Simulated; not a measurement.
# Rb2Ni3S4 (Fmmm):V_Rb, thermodynamic levels from a 36-atom cell

Aim: at which Fermi levels does V_Rb in Rb2Ni3S4 (Fmmm) change its charge? The model is a cell of 36 host atoms with 1 Rb taken out.

Method: place-levels on PBEsol runs: charge-transition levels and formation energies with image-charge correction and potential alignment at the atomic sites.

**1. The starting structure**

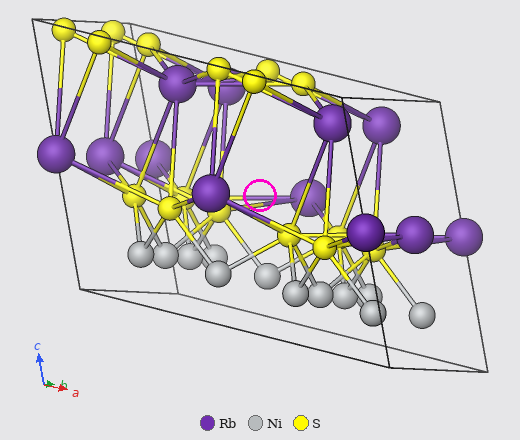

The cell as given, from a free direction (rubidium purple, nickel light grey, sulfur yellow). A ring marks the centre wherever it is empty. Some periodic images of atoms are drawn too.

The cell holds 35 atoms: 7 Rb, 12 Ni and 16 S. Cell: a = 11.438 Å, b = 11.438 Å, c = 7.399 Å, α = 101.5°, β = 101.5°, γ = 118.9°. It derives from Rb2Ni3S4 (space group Fmmm). Nearest the centre at fractional (0.330, 0.330, 0.318): S7 at 3.36 Å, S5 at 3.36 Å, S16 at 3.42 Å, S25 at 3.42 Å, S23 at 3.42 Å, S14 at 3.42 Å, Ni3 at 3.59 Å, Ni12 at 3.59 Å.

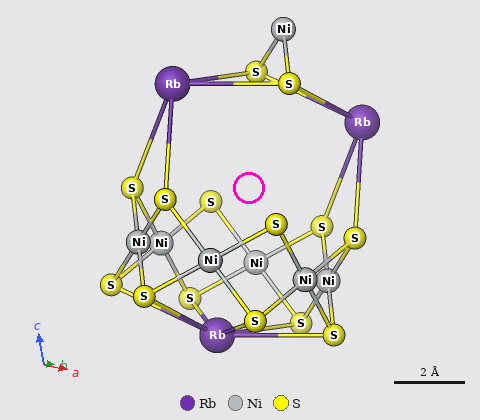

The atoms within 5 Å of the centre. A ring marks the centre wherever it is empty.

Coordinates:

```xyz
35
Lattice="5.8096 9.8528 0.0000 5.8096 -9.8528 0.0000 -2.9048 0.0000 -6.8047" Properties=species:S:1:pos:R:3 pbc="T T T"
Rb    0.0000    0.0000   -4.6401
Ni    0.0000    0.0000    0.0000
Ni    1.4524    2.4632    0.0000
Ni    1.4524   -2.4632    0.0000
S     2.9048   -3.2741   -1.4204
S     0.0000   -3.2741   -5.3843
S     2.9048    3.2741   -1.4204
S     0.0000    3.2741   -5.3843
Rb    2.9048   -4.9264   -4.6401
Rb    5.8096   -4.9264   -2.1646
Ni    2.9048   -4.9264    0.0000
Ni    4.3572   -2.4632    0.0000
Ni    4.3572   -7.3896    0.0000
S     5.8096   -8.2005   -1.4204
S     2.9048   -8.2005   -5.3843
S     5.8096   -1.6523   -1.4204
S     2.9048   -1.6523   -5.3843
Rb    2.9048    4.9264   -4.6401
Rb    5.8096    4.9264   -2.1646
Ni    2.9048    4.9264    0.0000
Ni    4.3572    7.3896    0.0000
Ni    4.3572    2.4632    0.0000
S     5.8096    1.6523   -1.4204
S     2.9048    1.6523   -5.3843
S     5.8096    8.2005   -1.4204
S     2.9048    8.2005   -5.3843
Rb    5.8096    0.0000   -4.6401
Rb    8.7144    0.0000   -2.1646
Ni    5.8096    0.0000    0.0000
Ni    7.2620    2.4632    0.0000
Ni    7.2620   -2.4632    0.0000
S     8.7144   -3.2741   -1.4204
S     5.8096   -3.2741   -5.3843
S     8.7144    3.2741   -1.4204
S     5.8096    3.2741   -5.3843
```

Known beforehand: the electronic dielectric constant, (8.51, 8.48, 4.74), and the static one, (11.03, 10.99, 8.53), computed on the host (DFPT, PBEsol).

The cell's shortest repeat is 7.4 Å.

**2. The runs of each charge state**

A transition level is the Fermi level at which two charge states cost the same, so each charge needs its own total energy, at its own relaxed structure.

Random displacements of about 0.05 Å break the site symmetry at the start, so that the relaxation can reach a distorted minimum if there is one. Forces are taken at the zone centre alone. The cell holds 1 electron more than the neutral one, with a uniform background that keeps it neutral on the whole.

One state's input; the others differ in charge, spin, start and seed, and in occupations where the table says so.

Contents of qm1.relax/input.yaml:

```yaml
crystal:
  lattice:
    - [2.90478861, 4.92638662, 0.0]
    - [2.90478861, -4.92638662, 0.0]
    - [-2.90478861, 0.0, -6.80468821]
  atoms:
    - { symbol: Rb, position: [0.34094938, 0.34094938, 0.68189876] }
    - { symbol: Rb, position: [0.65905062, 0.65905062, 0.31810124] }
    - { symbol: Ni, position: [0.0, 0.0, 0.0] }
    - { symbol: Ni, position: [0.5, 0.0, 0.0] }
    - { symbol: Ni, position: [0.0, 0.5, 0.0] }
    - { symbol: S, position: [0.27206653, 0.93666548, 0.20873202] }
    - { symbol: S, position: [0.06333452, 0.72793347, 0.79126798] }
    - { symbol: S, position: [0.93666548, 0.27206653, 0.20873202] }
    - { symbol: S, position: [0.72793347, 0.06333452, 0.79126798] }
  supercell: [2, 2, 1]
  defects: [{ vacancy: 1 }]
total_charge: -1
basis:
  ecutwfc: 420
  xc_grid: 2
hamiltonian:
  xc: pbesol
kpoints:
  mp_grid: { grid: [1, 1, 1] }
scf:
  occupations: { method: fixed }
  max_iter: 100
output:
  forces: true
  charged_corrections: { epsilon: [8.51, 8.48, 4.74], static_epsilon: [11.03, 10.99, 8.53] }
relax:
  f_tol: 0.01
  max_steps: 80
  random_displacement: { amplitude: 0.05, seed: 1150 }
checkpoint:
  write: "../qm1.relax.run"
  compress: false
  write_wavefunctions: true
  write_every: 100000
```

The run is started by

```bash
$ dft run input.yaml --threads 4 --pin off --max-ram 6594MiB --backend cpu --events-out ev --progress --plain --runs-dir out
```

The run of this state that the levels use, under PBEsol:

Contents of qm1.point/input.yaml:

```yaml
crystal:
  checkpoint: "../qm1.relax.run"
  host: checkpoint
total_charge: -1
basis:
  ecutwfc: 420
  xc_grid: 2
hamiltonian:
  xc: pbesol
kpoints:
  mp_grid: { grid: [1, 1, 1] }
scf:
  occupations: { method: fermi_dirac, width: 0.01 }
  max_iter: 100
output:
  forces: true
  eigenvalues: true
  charged_corrections:
    epsilon: [8.51, 8.48, 4.74]
    static_epsilon: [11.03, 10.99, 8.53]
    defect_position: [0.331068, 0.331068, 0.32427]
  eigenstates: { localisation: true }
  populations: true
  band_densities: [{ bands: [v1, v1] }, { bands: [c1, c1] }]
  write_density: true
  write_potential: true
  volumetric_format: npy
checkpoint:
  read: "../qm1.relax.run"
  write: "../qm1.point.run"
  compress: false
  write_wavefunctions: false
  write_every: 100000
```

Relaxations under PBEsol at the zone centre alone; times on 4 threads of Arm Neoverse V2, shared host:

```tsv
charge	moment (μB)	occupations	outcome	steps	largest displacement against the far atoms (Å)	time
−1	0	fixed	converged	5	0.30	29 s
0	1	fixed	not converged	-	-	60 s
0	1	fermi-dirac	converged	9	0.32	2.4 min
+1	0	fixed	not converged	-	-	23 s
+1	0	fermi-dirac	converged	11	0.36	70 s
+1	2	fixed	not converged	2	-	1.7 min
+1	2	fermi-dirac	converged	11	0.36	3.2 min
```

Single points under PBEsol at the zone centre alone; times on 4 threads of Arm Neoverse V2, shared host:

```tsv
charge	moment (μB)	occupations	outcome	time
−1	0	fermi-dirac	converged	4.2 s
0	1	fermi-dirac	converged	13 s
+1	0	fermi-dirac	converged	3.9 s
+1	2	fermi-dirac	converged	12 s
```

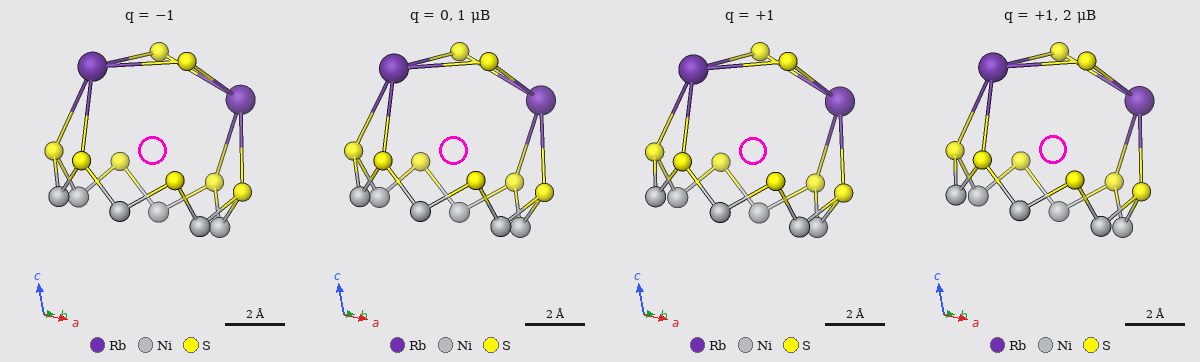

The structures near the centre after relaxation with PBEsol, by charge. A ring marks the centre wherever it is empty.

Distances (Å) from the ideal centre to the nearest atoms after relaxation with PBEsol:

```tsv
charge	moment (μB)	1.	2.	3.	4.	5.	6.
−1	0	S 3.34	S 3.34	S 3.43	S 3.43	S 3.44	S 3.44
0	1	S 3.30	S 3.33	S 3.40	S 3.41	S 3.47	S 3.48
+1	0	S 3.33	S 3.34	S 3.42	S 3.42	S 3.45	S 3.46
+1	2	S 3.34	S 3.36	S 3.41	S 3.41	S 3.42	S 3.43
```

**3. place-levels, PBEsol**

A charged cell interacts with its images and the background, and its potential has another zero than the host's. place-levels removes the first by a point-charge model, screened by the static dielectric constant since the ions have relaxed around the charge, and the second by comparing potentials at atoms far from the defect.

The host is a run of the defect-free crystal in the same cutoffs, grids and k-points, so that basis and sampling errors cancel in part in the differences. The host is run in a cell of 9 atoms on a matching mesh. Its band edges are searched through the zone by a band path, so the gap is smaller than, or equal to, that on the mesh. Chemical potentials are energies per atom of Rb (bcc), run with the same functional and cutoff.

Contents of levels.point.yaml:

```yaml
host:
  run: host.point.run
states: [qm1.point.run, q0_M1.point.run, qp1.point.run, qp1_M2.point.run]
geometry_from:
  qm1.point.run: qm1.relax.run
  q0_M1.point.run: q0_M1.relax_smeared.run
  qp1.point.run: qp1.relax_smeared.run
  qp1_M2.point.run: qp1_M2.relax_smeared.run
  host.point.run: host.relax.run
chemical_potentials:
  Rb:
    energy: -3216.989095
    dataset: "<sha256 of the dataset>"
```

The run is started by

```bash
$ dft place-levels levels.point.yaml -- --threads 4 --pin off --max-ram 6594MiB
```

Numbers of over 12 decimals in the logs are rounded to 6 here.

The log of the run:

```text
[... repeated set-up lines and file paths are left out, and long positions are rounded to six places ...]
(+1/0) 0.030 eV beneath the valence edge (-0.203 eV without the band-filling correction), in the valence band
(0/-1) 0.050 eV above the valence edge, 0.644 eV under the conduction edge
formation energy of charge +1: +2.327 eV with the Fermi level at the valence edge
formation energy of charge 0: +2.297 eV with the Fermi level at the valence edge
formation energy of charge -1: +2.346 eV with the Fermi level at the valence edge
  edges by pbesol, gap 0.694 eV; the host is sampled to repeats of 7.40 Å
  the defect's cells are sampled to repeats of 7.40 Å, like sampling
  charge +1: -106369.1886 eV with its correction of -0.466 eV, at epsilon [11.03, 10.99, 8.53], aligned at sites: -0.6839 eV, mean over 21 atomic sites at or beyond 3.70 Å from the host's site at [0.3298, 0.3298, 0.3186] by the defect at [0.3311, 0.3311, [...]
  states[2] (qp1.point.run): levels filled in part (TS 0.003 eV): its energy is of no whole electron's
  charge 0: +0.000 eV for its dipole among its images, +0.000 omitted
  charge -1: -106354.2301 eV with its correction of +0.644 eV, at epsilon [11.03, 10.99, 8.53], aligned at sites: -0.4264 eV, mean over 21 atomic sites at or beyond 3.70 Å from the host's site at [0.3298, 0.3298, 0.3186] by the defect at [0.3311, 0.3311, [...]
  charge +1: states[3] (qp1_M2.point.run) stands 0.003 eV higher, with a moment of 2.00 μB against 0.00
  of states[2] (qp1.point.run): how wide its charge is, is not read beside other atoms or cores, and a band state would take no correction. [...]
  of states[1] (q0_M1.point.run): its only k-point is the zone centre, where a defect's energies can be off by tenths of an eV or more: see "From the zone centre to a mesh" in the quickstart; [...]
  of states[0] (qm1.point.run): how wide its charge is, is not read beside other atoms or cores, and a band state would take no correction. [...]
  of states[3] (qp1_M2.point.run): how wide its charge is, is not read beside other atoms or cores, and a band state would take no correction. [...]
```

It took 0.19 s on 4 threads of Arm Neoverse V2, shared host.

Levels between the charges placed, in eV above the valence top:

```tsv
	gap (eV)	(+1/0)	(0/−1)
PBEsol	0.69	-0.03	0.05
```

Corrections by state:

```tsv
charge	moment (μB)	image terms and alignment (eV)	band filling (eV)	ε used	over the lowest of its charge, as the program ranks them, band filling apart (eV)
+1	0.0	-0.466	-0.173	principal values (8.53, 10.99, 11.03)	0.000
0	1.0	0.000	-	-	0.000
−1	0.0	0.644	-	principal values (8.53, 10.99, 11.03)	0.000
+1	2.0	-0.459	-	principal values (8.53, 10.99, 11.03)	0.003
```

From the program's caveats on the states, each cut to its opening words:

- charge +1, −1, +1 (2 μB): how wide its charge is, is not read beside other atoms or cores, and a band state would take no correction
- charge +1, 0 (1 μB), −1, +1 (2 μB): its only k-point is the zone centre, where a defect's energies can be off by tenths of an eV or more
- charge +1: a band-filling correction moves a carrier to the host's band edge, which changes its energy by -0.173 eV
- charge +1: the far atoms show a dipole or second moment of the defect's charge, for which the correction takes or leaves out 0.082 eV: further moments aren't read, and [...]
- charge +1: its displacements don't fall off away from the defect: farther atoms stand 0.04 Å off the host's places
- charge 0 (1 μB): its displacements don't fall off away from the defect: farther atoms stand 0.062 Å off the host's places
- charge 0 (1 μB), +1 (2 μB): flagged: stability check not made
- charge −1: its displacements don't fall off away from the defect: farther atoms stand 0.027 Å off the host's places
- charge +1 (2 μB): its alignment with the host at atomic sites is doubtful: the mean over the far sites moves by +0.0836 eV from their farther parts to their nearer, more than [...]
- charge +1 (2 μB): its displacements don't fall off away from the defect: farther atoms stand 0.093 Å off the host's places

Chemical potentials of the elements' reference phases, run alike. Formation energies (elemental references), with the Fermi level at the valence top and at the conduction bottom (gap 0.69 eV):

```tsv
charge	at valence top (eV)	at conduction bottom (eV)	correction included (eV)
+1	2.33	3.02	-0.64
0	2.30	2.30	0.00
−1	2.35	1.65	0.64
```

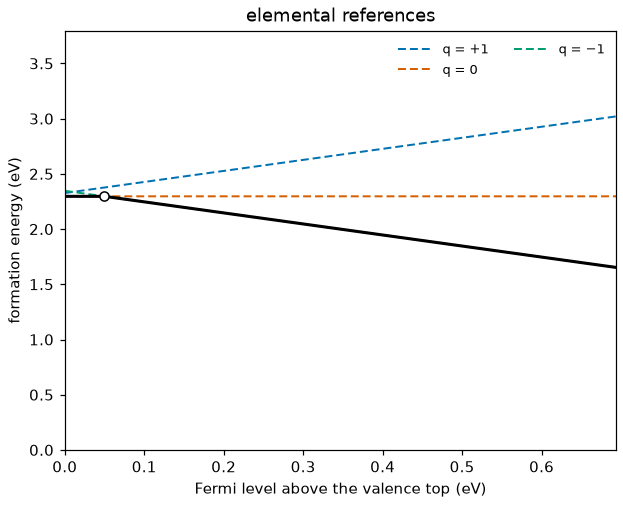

Formation energy against Fermi level; the thick line follows the lowest charge state and circles mark the transition levels.

Charge transition levels, in eV, zero at the valence-band top of the host:

```tsv
	conduction bottom	valence top
V_Rb	0.69	0.00
```

```tsv
	level	energy (eV)
V_Rb	(+1/0)	-0.03
V_Rb	(0/−1)	0.05
```

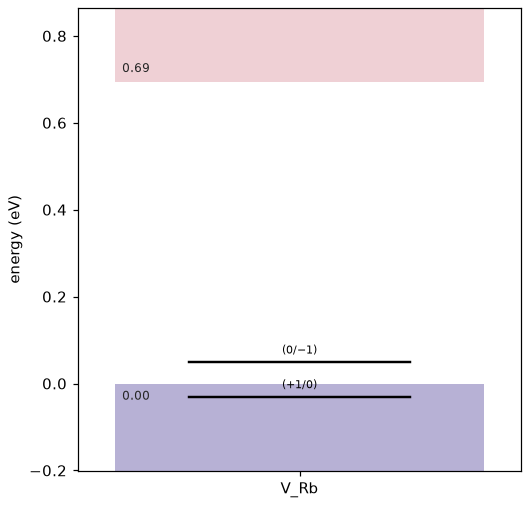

Charge transition levels. Shaded: valence and conduction bands.

**4. A changed set-up**

A choice is tested by changing it alone.

levels.try1.yaml is levels.point.yaml with these lines changed:

```diff
+epsilon: 9.3
+static_epsilon: 13.45
```

The run is started by

```bash
$ dft place-levels levels.try1.yaml -- --threads 4 --pin off --max-ram 6594MiB
```

The log of the run:

```text
(+1/0) 0.000 eV above the valence edge (-0.162 eV without the band-filling correction), 0.694 eV under the conduction edge
(0/-1) 0.009 eV above the valence edge, 0.685 eV under the conduction edge
formation energy of charge +1: +2.297 eV with the Fermi level at the valence edge
formation energy of charge 0: +2.297 eV with the Fermi level at the valence edge
formation energy of charge -1: +2.306 eV with the Fermi level at the valence edge
  edges by pbesol, gap 0.694 eV; the host is sampled to repeats of 7.40 Å
[... the lines on each state left out ...]
```

Wall time 0.2 s (4 threads of Arm Neoverse V2, shared host).

The change: single dielectric constants in place of the tensors, a third over their means.

Levels in eV above the valence top; the changed ones are not the defect's:

```tsv
	gap (eV)	(+1/0)	(0/−1)
changed	0.69	0.00	0.01
as set up	0.69	-0.03	0.05
```

The largest shift is 0.04 eV, band-filling terms included.

**5. Results**

```yaml
gap_of_the_host: 0.69 eV (PBEsol)
level_plus_1_over_0: 0.03 eV below the valence top (-0.20 eV above the valence top without the band-filling term)
level_0_minus_1: 0.05 eV above the valence top
lowest_of_the_charges_placed_just_above_the_valence_top_0p02_ev: 0
lowest_of_the_charges_placed_just_below_the_conduction_bottom_0p02_ev: −1
lowest_formation_energy_at_mid_gap_of_the_charges_run_elemental_references: 2.00 eV
```

**Reading.** Of the charges placed (−1, 0 and +1), the lowest changes at 0.05 eV (0/−1) above the valence top, in a gap of 0.69 eV. (0/−1) lies nearer to a band edge than the share of the finite-size correction in it (0.64 eV), and that correction holds for a localised charge alone. (0/−1) lies 0.05 eV from a band edge, less than the doubt on such levels. Charges below −1 were not placed, so these runs say nothing of levels that involve them. States placed: +1 at 0 μB and 2 μB; 0 at 1 μB; −1 at 0 μB. Other spin states or structures, where not listed, weren't placed. The program finds carriers beyond a band edge of the host and adds a band-filling term at charge +1 (-0.17 eV); steps to such a charge show no bound level, and a defect level inside a band would be read the same way. The program doubts the alignment of potentials for at least one state, a sign that the cell is small. What this leaves open: sampling at the zone centre alone can move energies of charged and open-shell states by tenths of an eV or more in cells of this size; the images are only 7.4 Å apart; PBEsol makes the gap too small and tends to spread out bound carriers.

[Logs are printed without paths, hosts, clocks, repeated set-up lines and the standing remarks that a program may print on its own settings, such as how far it seeks lower states.]

[Hosts, paths, dates, database ids (printed as entryN), source tags and the programs' standing remarks are cut or masked in the printed files.]

[Where a table of states has a column of steps, it counts the stored structures, which are thinned; the runs took as many ionic steps or more.]

[A defect's name tells the site on which it was built; relaxed atoms can leave that site.]

[For some hosts the program warned that the k-mesh of the response run may be too coarse for force constants and the static dielectric constant; such warnings are not shown here.]
